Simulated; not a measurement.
**Magnetocrystalline anisotropy of EuSi3Rh**

Spin–orbit coupling ties the moments of EuSi3Rh to the lattice. Along which direction, and how strongly?

Program: an electronic-structure code. Level of theory: PBEsol with U = 6 eV on Eu f; plane-wave spin-polarised DFT, collinear, default PAW files, self-consistent single point. Results are calculated unless marked as measured.

## (1) Starting point

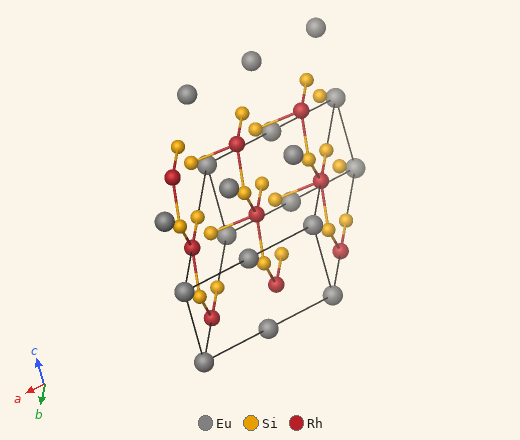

The cell as given, from a free direction (europium grey, silicon orange, rhodium red). 1×1×2 cells are drawn. Some periodic images of atoms are drawn too.

## (2) Self-consistent state

The anisotropy is taken about the antiferromagnetic state from the start «antiferro q=(1/2,1/2,1/2) +−», the lowest with moments of 4 typed orders that finished; other orders were not tried. Wavevectors q are in fractions of the reciprocal vectors of the smallest cell of the crystal, not of the conventional one.

File input.yaml:

```yaml
crystal:
  lattice:
    - [-4.21082558, 4.21082558, 9.88495708]
    - [0.0, 0.0, 9.88495708]
    - [0.0, 4.21082558, 0.0]
  atoms:
    - { symbol: Eu, position: [0.0, 0.00259522, 0.0], spin: 7.0 }
    - { symbol: Eu, position: [0.5, 0.00259522, 0.0], spin: -7.0 }
    - { symbol: Si, position: [0.0, 0.41406473, 0.0] }
    - { symbol: Si, position: [0.5, 0.41406473, 0.0] }
    - { symbol: Si, position: [0.5, 0.76334815, 0.5] }
    - { symbol: Si, position: [0.0, 0.76334815, 0.5] }
    - { symbol: Si, position: [0.0, 0.26334815, 0.5] }
    - { symbol: Si, position: [0.5, 0.26334815, 0.5] }
    - { symbol: Rh, position: [0.0, 0.65464475, 0.0] }
    - { symbol: Rh, position: [0.5, 0.65464475, 0.0] }
magnetization:
  spin_polarized: true
kpoints:
  mp_grid: { grid: [6, 12, 12] }
hamiltonian:
  xc: pbesol
  hubbard: { sites: [{ species: Eu, l: f, u_eff: 6.0 }] }
scf:
  occupations: { method: fermi_dirac, width: 0.05 }
  lower_state_search: "off"
checkpoint:
  write: ground.run
  compress: false
  write_wavefunctions: false
  write_every: 100000
```

Command:

```console
$ dft run input.yaml --threads 4 --pin off --max-ram 8192MiB --backend cpu --events-out ev --progress --plain --runs-dir out
```

Numbers of over 12 decimals in the logs are rounded to 6 here.

The log of the run:

```text
basis.fft_grid_basis auto: the FFT boxes are laid along the combinations [[1, -1, -1], [0, 1, 0], [0, 0, 1]] of the cell's own vectors, 4.211, 9.885 and 4.211 Å long. The dense box has 30×72×30 points. Along the cell's own vectors, as sized, it would have 80×72×30, 2.67 times as many. basis.fft_grid_basis: typed keeps the cell's own vectors: state it where this run's energies or levels are differenced outside the engine with another run's, or held beside a run that keeps those vectors.
Eu: projections on atomic orbitals take those of the free atom [Kr 4d10] 4f7 5s2 5p6 5d0 6s2, of charge +0.00 (hamiltonian.pseudopotentials.projection_atoms); the dataset's partial waves leave at most 1.0e-3 of an orbital's norm unspanned inside its sphere
Si: projections on atomic orbitals take those of the free atom [Ne] 3s2 3p2, of charge +0.00 (hamiltonian.pseudopotentials.projection_atoms); the dataset's partial waves leave at most 6.1e-8 of an orbital's norm unspanned inside its sphere
Rh: projections on atomic orbitals take those of the free atom [Ar 3d10] 4s2 4p6 4d8 5s1, of charge +0.00 (hamiltonian.pseudopotentials.projection_atoms); the dataset's partial waves leave at most 8.9e-6 of an orbital's norm unspanned inside its sphere
Engine: dft, x86_64-unknown-linux-gnu
Pseudopotentials: kind: paw
Pseudopotential: Eu, paw, valence charge 17, recommended cutoff 420 eV (normal), Eu.paw
Pseudopotential: Si, paw, valence charge 4, recommended cutoff 420 eV (normal), Si.paw
Pseudopotential: Rh, paw, valence charge 17, recommended cutoff 420 eV (normal), Rh.paw
Functional definition: PBEsol
  exchange = pbesol_x
  correlation = pbesol_c
Crystal: 10 atoms, lattice volume = 175.271 Å³
Basis set: ecut = 420 eV, 3373 PW (Γ), FFT grids on a1−a2−a3, a2, a3
Bands: 64, of which v1, the nominal top of the filled ones, is band 46 counted from 1 (45 counted from 0)
Symmetry: 8 space group operations
Space group: P4mm (ITA 99), of the structure as read, at distance tolerance 5.6e-5 Å
Magnetic group: BNS 99.170 (UNI 830), of the structure as read, at distance tolerance 5.6e-5 Å
k-points: 100 of 864 (time reversal used)
Non-local potential: Eu, projectors of the file, l = 0: 3, l = 1: 2, l = 2: 2, l = 3: 3
Non-local potential: Si, projectors of the file, l = 0: 2, l = 1: 2, l = 2: 2
Non-local potential: Rh, projectors of the file, l = 0: 3, l = 1: 2, l = 2: 2, l = 3: 1
PAW form: soft (Blöchl's): semilocal exchange-correlation on the pseudo side does not see the compensation charge
PAW frozen core: Eu, regenerated for the run's functional, and the local potential with it (the file was generated under x = pbe(κ = 0.804, μ = 0.219515), c = pbe(β = 0.066725))
PAW frozen core: Si, regenerated for the run's functional, and the local potential with it (the file was generated under x = pbe(κ = 0.804, μ = 0.219515), c = pbe(β = 0.066725))
PAW frozen core: Rh, regenerated for the run's functional, and the local potential with it (the file was generated under x = pbe(κ = 0.804, μ = 0.219515), c = pbe(β = 0.066725))
PAW one-centre angular grid: Eu, 590 points (default); XC on 64 Gauss nodes
PAW one-centre angular grid: Si, 110 points (default); XC on 64 Gauss nodes
PAW one-centre angular grid: Rh, 590 points (default); XC on 64 Gauss nodes
Initial density: superposition of atomic densities (chi_scale 0.1, normalization cell)
Starting moments: Σ|m| = 14 μB on 2 of 10 sites
Starting magnetic order: antiferromagnet; a translation exchanges its spin sublattices: spin-degenerate at every k-point
Initial wavefunctions: pseudopotential atomic-orbital guess
Functional: x = pbesol(κ = 0.804, μ = 0.123457), c = pbesol(β = 0.046)
[...]
SCF iter   7: F=—  HF=-33741.713858 eV  |F-HF|=—  |Δ(HF+E_count)|=   6.60e-1  Δρ=9.87e-4 (↑9.87e-4 ↓9.87e-4)  dr2=6.93e-4  dr2_m=1.41e-3  M=0.000 μB ∫|m|=14.272 μB  β_m=0.30  ethr=5.08e-6  ⟨swp⟩=3.0  Hψ=11191  notcnv=0  defer=949
SCF iter   8: F=—  HF=-33741.973520 eV  |F-HF|=—  |Δ(HF+E_count)|=   2.60e-1  Δρ=9.46e-4 (↑9.46e-4 ↓9.46e-4)  dr2=1.98e-4  dr2_m=1.35e-3  M=0.000 μB ∫|m|=14.272 μB  β_m=0.30  ethr=7.54e-7  ⟨swp⟩=3.0  Hψ=9967  notcnv=0  defer=949
SCF iter   9: F=—  HF=-33742.097292 eV  |F-HF|=—  |Δ(HF+E_count)|=   1.24e-1  Δρ=1.34e-3 (↑1.34e-3 ↓1.34e-3)  dr2=1.41e-3  dr2_m=2.52e-3  M=0.000 μB ∫|m|=14.264 μB  β_m=0.30  ethr=2.15e-7  ⟨swp⟩=3.0  Hψ=12622  notcnv=0  defer=949
SCF iter  10: F=—  HF=-33742.158771 eV  |F-HF|=—  |Δ(HF+E_count)|=   6.15e-2  Δρ=7.34e-4 (↑7.34e-4 ↓7.34e-4)  dr2=1.98e-5  dr2_m=8.58e-4  M=0.000 μB ∫|m|=14.270 μB  β_m=1.00  ethr=2.15e-7  ⟨swp⟩=3.0  Hψ=9786  notcnv=0  defer=949
SCF iter  11: F=—  HF=-33742.193708 eV  |F-HF|=—  |Δ(HF+E_count)|=   3.49e-2  Δρ=3.04e-4 (↑3.04e-4 ↓3.04e-4)  dr2=4.82e-4  dr2_m=2.67e-5  M=0.000 μB ∫|m|=14.274 μB  β_m=1.00  ethr=2.15e-8  ⟨swp⟩=3.0  Hψ=14275  notcnv=0  defer=949
SCF iter  12: F=—  HF=-33742.208763 eV  |F-HF|=—  |Δ(HF+E_count)|=   1.51e-2  Δρ=2.77e-4 (↑2.77e-4 ↓2.77e-4)  dr2=3.75e-4  dr2_m=2.93e-5  M=0.000 μB ∫|m|=14.273 μB  β_m=0.30  ethr=2.15e-8  ⟨swp⟩=3.0  Hψ=10657  notcnv=0  defer=946
Mixer restart at iter 12: flushing history
spin-set hold released at iteration 12 (settled: charge residual and site-moment steps within their bounds): the magnetisation degrees of freedom join the quasi-Newton model from the next iteration; the mixer history was flushed
SCF iter  13: F=—  HF=-33742.215288 eV  |F-HF|=—  |Δ(HF+E_count)|=   6.52e-3  Δρ=1.31e-4 (↑1.31e-4 ↓1.31e-4)  dr2=4.26e-5  dr2_m=1.78e-5  M=0.000 μB ∫|m|=14.271 μB  β_m=0.58  ethr=2.15e-8  ⟨swp⟩=3.0  Hψ=9621  notcnv=0  defer=946
SCF iter  14: F=—  HF=-33742.221942 eV  |F-HF|=—  |Δ(HF+E_count)|=   6.65e-3  Δρ=2.01e-4 (↑2.01e-4 ↓2.01e-4)  dr2=2.25e-4  dr2_m=1.25e-5  M=0.000 μB ∫|m|=14.272 μB  β_m=0.50  ethr=2.15e-8  ⟨swp⟩=3.7  Hψ=14282  notcnv=0  defer=943
SCF iter  15: F=—  HF=-33742.221953 eV  |F-HF|=—  |Δ(HF+E_count)|=   1.14e-5  Δρ=1.13e-4 (↑1.13e-4 ↓1.13e-4)  dr2=6.55e-6  dr2_m=1.84e-5  M=0.000 μB ∫|m|=14.269 μB  β_m=0.75  ethr=2.15e-8  ⟨swp⟩=2.1  Hψ=10140  notcnv=0  defer=943
SCF iter  16: F=—  HF=-33742.221958 eV  |F-HF|=—  |Δ(HF+E_count)|=   4.93e-6  Δρ=3.79e-5 (↑3.79e-5 ↓3.79e-5)  dr2=2.01e-6  dr2_m=1.75e-6  M=0.000 μB ∫|m|=14.269 μB  β_m=0.88  ethr=7.11e-9  ⟨swp⟩=2.0  Hψ=9124  notcnv=0  defer=943
SCF iter  17: F=—  HF=-33742.221958 eV  |F-HF|=—  |Δ(HF+E_count)|=   7.66e-8  Δρ=1.12e-5 (↑1.12e-5 ↓1.12e-5)  dr2=1.22e-6  dr2_m=7.43e-9  M=0.000 μB ∫|m|=14.269 μB  β_m=0.65  ethr=2.18e-9  ⟨swp⟩=2.0  Hψ=9148  notcnv=0  defer=943
SCF iter  18: F=-33742.221958 eV  HF=-33742.221958 eV  |F-HF|=1.09e-9  |Δ(HF+E_count)|=   1.66e-7  Δρ=1.24e-6 (↑1.24e-6 ↓1.24e-6)  dr2=4.30e-9  dr2_m=1.82e-9  M=0.000 μB ∫|m|=14.269 μB  ethr=1.09e-10  ⟨swp⟩=2.0  Hψ=17333  notcnv=0
SCF 1 converged in 18 iterations: F = -33742.221958 eV  dr2 = 4.30e-9
[...]
SCF converged after 18 iterations
Magnetization: 0.0000 μB (46.0000 up, 46.0000 down)
Absolute magnetization: 14.2700 μB (∫|ρ↑−ρ↓|, with the PAW one-centre terms)
Spin contamination: 7.0459 ħ² per cell (⟨S²⟩ above its minimum at these occupations)
Per-site moments (μB) at R_I (Å): [(6.833590, 1.280170), (-6.833590, 1.280170), (0.00503976, 0.980976), (-0.00503976, 0.980976), (0.00698355, 0.975052), (-0.00698355, 0.975052), (0.00698355, 0.975052), (-0.00698355, 0.975052), (-0.00266428, 0.975052), (0.00266428, 0.975052)]
Free energy (F): -33742.221958 eV
Harris-Foulkes:  -33742.221958 eV  (|F-HF|=1.09e-9)
Internal energy: -33742.195534 eV  (E = F + TS)
E sigma→0 (E₀):  -33742.208746 eV
Entropy (-TS):   -0.026424 eV (-2.642 meV/atom)
Fermi energy:    12.619942 eV
--- Per-component energies (eV) ---
  E_band       = -287.705683
  E_kinetic    = 2110.858015
  E_local      = -9202.393705  (includes V_loc(G=0)·N_el)
  E_nonlocal   = 1816.413028
  E_hartree    = 3645.131854
  E_xc         = -1131.662439
  E_vxc        = -1255.492427  (∫ρ·V_xc dr)
  E_hubbard    = 0.640365  (on-site DFT+U / exact-exchange correction)
  E_vhub       = -40.282326  (the Hubbard potential's part of the band-sum identity)
  E_paw        = -22615.832646  (= ΣΔE_a)
  E_vpaw       = -1007.078637  (= ΣTr[D̂ρ^β])
  E_aug_tail   = 0.001758  (compensation charges beyond the density's cutoff)
  E_ewald      = -8367.267190
  E_core_change = 1.915426  (= ΣΔE_core)
  E_smearing   = -0.026424  (= −TS)
  E_closure    = 0.000000  (closes the sum)
  Σ components = -33742.221958   (vs F -33742.221958, Δ=0.00e0)
Occupation matrices written to <dir>
```

Run time: 51 s. Hardware: 4 threads of Intel Xeon Platinum 8175M at 2.50GHz (Skylake/Cascade Lake), shared host; peak memory 1.9 GiB; 3.3 min of CPU time.

Site moment by atom:

```csv
atom,site moment (μB)
Eu1,6.83
Eu2,-6.83
Si3,0.01
Si4,-0.01
Si5,0.01
Si6,-0.01
Si7,0.01
Si8,-0.01
Rh9,0.00
Rh10,0.00
```

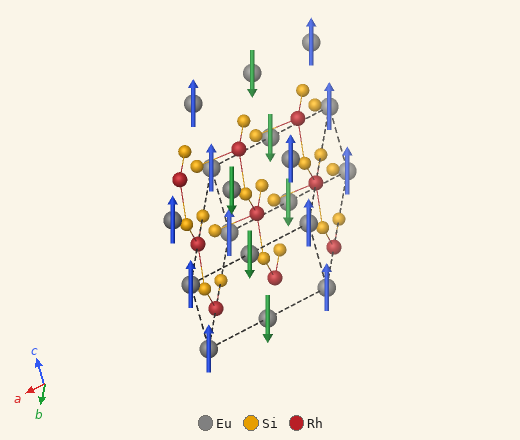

Site moment as arrows, the longest 6.83 μB. Up and down stand for the sign. Arrows give size and sign along the axis of quantisation, drawn up and down the page. The two directions have two colours. 1×1×2 cells are drawn. Some periodic images of atoms are drawn too.

## (3) Anisotropy on a 4×8×8 mesh

Without spin–orbit coupling the computed energy does not depend on the moments' direction. This run adds it in second variation and turns the moments along several directions.

input.yaml, the sections that differ from step 2:

```yaml
crystal:
  lattice:
    - [-4.21082558, 4.21082558, 9.88495708]
    - [0.0, 0.0, 9.88495708]
    - [0.0, 4.21082558, 0.0]
  atoms:
    - { symbol: Eu, position: [0.0, 0.00259522, 0.0], spin: 6.8 }
    - { symbol: Eu, position: [0.5, 0.00259522, 0.0], spin: -6.8 }
    - { symbol: Si, position: [0.0, 0.41406473, 0.0] }
    - { symbol: Si, position: [0.5, 0.41406473, 0.0] }
    - { symbol: Si, position: [0.5, 0.76334815, 0.5] }
    - { symbol: Si, position: [0.0, 0.76334815, 0.5] }
    - { symbol: Si, position: [0.0, 0.26334815, 0.5] }
    - { symbol: Si, position: [0.5, 0.26334815, 0.5] }
    - { symbol: Rh, position: [0.0, 0.65464475, 0.0] }
    - { symbol: Rh, position: [0.5, 0.65464475, 0.0] }
output:
  eigenstates:
    nscf_kmesh: { grid: [4, 8, 8] }
    top_band: c138
    magnetocrystalline_anisotropy: {}
checkpoint:
  read: ground.run
# magnetization, kpoints, hamiltonian, scf: as in step 2
```

The log of the run:

```text
Warning: checkpoint.read: spin seed differs: saved …, current …; the loaded state replaces the seed-built initial guess (but the starting_ns of a DFT+U solve that opens without the state's occupation matrices), so the run may converge into the producing seed's basin, or, where the symmetry group that follows from this deck's starting moments and starting_ns does not hold the saved magnetisation, lose that magnetisation at its first build. Where atoms have moved since the state was saved, this difference can also decide whether moments are moved with them. A self-consistent run of this deck without the state starts from its starting moments and, under a DFT+U term, its starting_ns
[...]
Crystal: 10 atoms, lattice volume = 175.271 Å³
Basis set: ecut = 420 eV, 3373 PW (Γ), FFT grids on a1−a2−a3, a2, a3
Bands: 64, of which v1, the nominal top of the filled ones, is band 46 counted from 1 (45 counted from 0)
Symmetry: 8 space group operations
[...]
k-points: 100 of 864 (time reversal used)
[...]
Stability of the state it starts from, as read at its close in the collinear treatment: not read negative (Ritz values of 1 − χ₀K, real part plus size of imaginary part, from 0.85 to 0.99, by its mixing steps under the symmetry group of the SCF that read it); its run was given moments
Starting moments: Σ|m| = 13.6 μB on 2 of 10 sites; this step starts from the density that it was given
[...]
the translation (0.5, 0, 0) carries every atom to within crystal.symmetry.tolerance of an atom of its element with the starting moment reversed, but both spin channels are solved: the run starts from a saved state that isn't shown to keep it, or this solve from the single point that its walk made first
iter 1 solved again at ethr=6.62e-7 eV; its pass at ethr=3.10e-3 eV (dr2=6.09e-4 eV) is discarded
SCF iter   1: F=—  HF=-33742.221960 eV  |F-HF|=—  |Δ(HF+E_count)|=         —  Δρ=1.48e-6 (↑1.48e-6 ↓1.47e-6)  dr2=7.99e-9  dr2_m=1.92e-9  M=-0.000 μB ∫|m|=14.269 μB  β_m=0.30  ethr=6.62e-7  ⟨swp⟩=4.2  Hψ=99944  notcnv=0
eigensolver tolerance schedule: the retry pair's looser diagonalisation over-reported the residual by 76266.89 of it (diagonalisation noise at an unbounded share of the residual, at the tolerance the schedule requests for it); recorded, not acted on — ethr = c·dr2/N_el stays at c = 1.0e-1
[...]
SCF iter   2: F=—  HF=-33742.221958 eV  |F-HF|=—  |Δ(HF+E_count)|=   2.26e-6  Δρ=1.18e-6 (↑1.18e-6 ↓1.18e-6)  dr2=2.88e-9  dr2_m=1.59e-9  M=0.000 μB ∫|m|=14.269 μB  β_m=0.45  ethr=8.68e-12  ⟨swp⟩=12.1  Hψ=78548  notcnv=0
SCF iter   3: F=-33742.221958 eV  HF=-33742.221958 eV  |F-HF|=1.31e-9  |Δ(HF+E_count)|=   2.29e-9  Δρ=9.31e-7 (↑9.31e-7 ↓9.31e-7)  dr2=1.05e-9  dr2_m=9.70e-10  M=0.000 μB ∫|m|=14.269 μB  ethr=3.13e-12  ⟨swp⟩=1.4  Hψ=35651  notcnv=0
SCF 1 converged in 3 iterations: F = -33742.221958 eV  dr2 = 1.05e-9
[...]
NSCF: frozen V_eff on 39 k-points
Magnetocrystalline anisotropy: 0 of 39 k-points coupled
Magnetocrystalline anisotropy: 28 of 39 k-points coupled
Magnetocrystalline anisotropy: 39 of 39 k-points coupled
SCF converged after 3 iterations
Magnetization: 0.0000 μB (46.0000 up, 46.0000 down)
Absolute magnetization: 14.2701 μB (∫|ρ↑−ρ↓|, with the PAW one-centre terms)
[...]
Per-site moments (μB) at R_I (Å): [(6.833599, 1.280170), (-6.833599, 1.280170), (0.00503998, 0.980976), (-0.00503998, 0.980976), (0.00698363, 0.975052), (-0.00698361, 0.975052), (0.00698363, 0.975052), (-0.00698361, 0.975052), (-0.00266453, 0.975052), (0.00266448, 0.975052)]
Free energy (F): -33742.221958 eV
[...]
Internal energy: -33742.195534 eV  (E = F + TS)
E sigma→0 (E₀):  -33742.208746 eV
Entropy (-TS):   -0.026424 eV (-2.642 meV/atom)
Fermi energy:    12.619937 eV
[...]
--- Band table (eV; the first three rows and the last of 200) ---
  k-point 0 ↑: bands = [... 42 lower, 11.2807, 11.5397, 12.5596, 13.6828, 13.6828, 13.9033, 14.4471, 14.4471, ... 14 higher]
  k-point 1 ↑: bands = [... 42 lower, 11.5593, 11.7834, 12.8864, 12.9970, 13.3121, 14.1100, 14.1964, 14.3629, ... 14 higher]
  k-point 2 ↑: bands = [... 42 lower, 11.8626, 12.1307, 12.4704, 13.0350, 13.2312, 13.4597, 13.9780, 14.2681, ... 14 higher]
  k-point 99 ↓: bands = [... 42 lower, 11.1141, 11.1916, 11.1916, 11.2988, 11.3511, 14.6430, 14.9051, 16.6803, ... 14 higher]
Occupation matrices written to <dir>
```

It took 4.1 min on 4 threads; peak memory 2.6 GiB.

This step gave:

```
free energy                     : -33742.2220 eV
symmetry operations             : 8
final state                     : antiferromagnetic
electrons in the Hubbard shells : 6.927, 6.927 electrons
kernel scale                    : 1.009
Goldstone residual              : 0.01142
uniaxial constants K1, K2       : 0.7937, -0.01408 meV
K1, K2 by tetrahedra            : 0.4514, 0.02526 meV
```

(Continued in part 2 of 2.)

[Logs and program files are shortened in this print: banners, set-up blocks, solver, clock and traceback lines can be left out without a mark of their own.]

[Logs are printed without paths, hosts, clocks, repeated set-up lines and the standing remarks that a program may print on its own settings, such as how far it seeks lower states.]

[Hosts, paths, dates, database ids (printed as entryN), source tags and the programs' standing remarks are cut or masked in the printed files.]

[Where a cell is said to come from a database of computed structures, the database is the Materials Project.]
